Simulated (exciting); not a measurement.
Consider ScAlCO, space group P6_3mc.

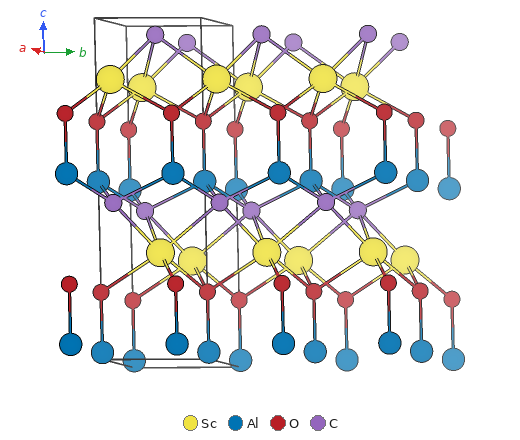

The structure (scandium yellow, aluminium blue, oxygen red, carbon purple). 2×3×1 cells are drawn. Some periodic images of atoms are drawn too.

```
Sc Al O C
1.0
     3.24091    0.00000    0.00000
    -1.62045    2.80671    0.00000
     0.00000    0.00000   10.17230
Sc Al O C
2 2 2 2
Direct
  0.33333 0.66667 0.30386
  0.66667 0.33333 0.80386
  0.00000 0.00000 0.02044
  0.00000 0.00000 0.52044
  0.00000 0.00000 0.19676
  0.00000 0.00000 0.69676
  0.66667 0.33333 0.44225
  0.33333 0.66667 0.94225
```

Absorber: atom 5, with 1 Al at 1.79 Å and 3 Sc at 2.17 Å (distorted tetrahedral, site symmetry 3m). Method: exciting, all-electron LAPW+lo, LDA, exchange and screened direct term (singlet BSE), 5×5×1 shifted k points, 42 conduction bands, |G+q| up to 3 bohr⁻¹, full RPA screening with nempty = 71, Lorentzian half width 0.45 eV.

Predict the O K near-edge structure at this level.

Bound core exciton? Undecided on this mesh: the first bright state (over 5 % of the brightest) lies at -0.46 eV from the Kohn–Sham onset and at -0.51 eV from the lowest bare transition of its own mesh. Maxima (height): 0.7 eV (0.88), 2.8 eV (1.00), 7.3 eV (0.97), 9.6 eV (0.44), 11.8 eV (0.23), 13.9 eV (0.37) and 15.8 eV (0.26); 1 lower ones aren't listed.

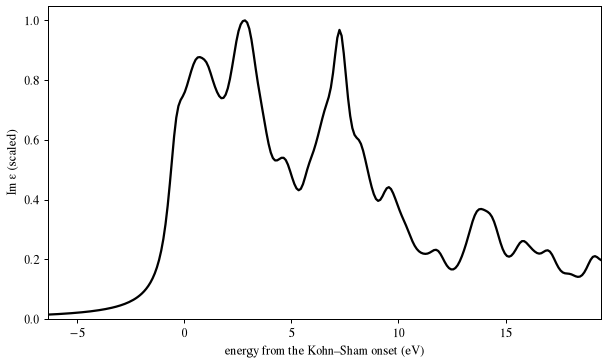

Energy from the Kohn–Sham onset, core level to the lowest empty state found on the meshes used; Im ε in relative units.

Binding energies aren't converged on 25 k points, and fine structure above the first lines is partly noise of the mesh. The kernel cutoff is low for a compact core orbital, so the effect of exchange is a lower bound. The zero comes from the unshifted 5×5×2 ground-state mesh; it is exact only where the band minimum lies on that mesh. The structure is a Materials Project entry, computed there, and may be a hypothetical form.

Wall times in the study that this comes from, which may hold more runs than are used here (exciting, LDA, LAPW, ScAlCO, 8 atoms), all on 2 MPI ranks of Intel Xeon at 2.50GHz (Skylake/Cascade Lake), shared host:

| run | k-mesh | empty bands | runs | wall time |
| --- | --- | --- | --- | --- |
| SCF | 5×5×2 | – | 2 | 6 to 6.2 min each |
| core-level BSE | 5×5×1 | 42 | 1 | 44 min |

Each time is that of one step. Some steps read the files of earlier runs, which need not all be listed here.

[Banner, clock and machine lines of the logs are left out without a mark of their own.]

[Logs are printed without paths, hosts, clocks, repeated set-up lines and the standing remarks that a program may print on its own settings, such as how far it seeks lower states.]

[Hosts, paths, dates, database ids (printed as entryN), source tags and the programs' standing remarks are cut or masked in the printed files.]
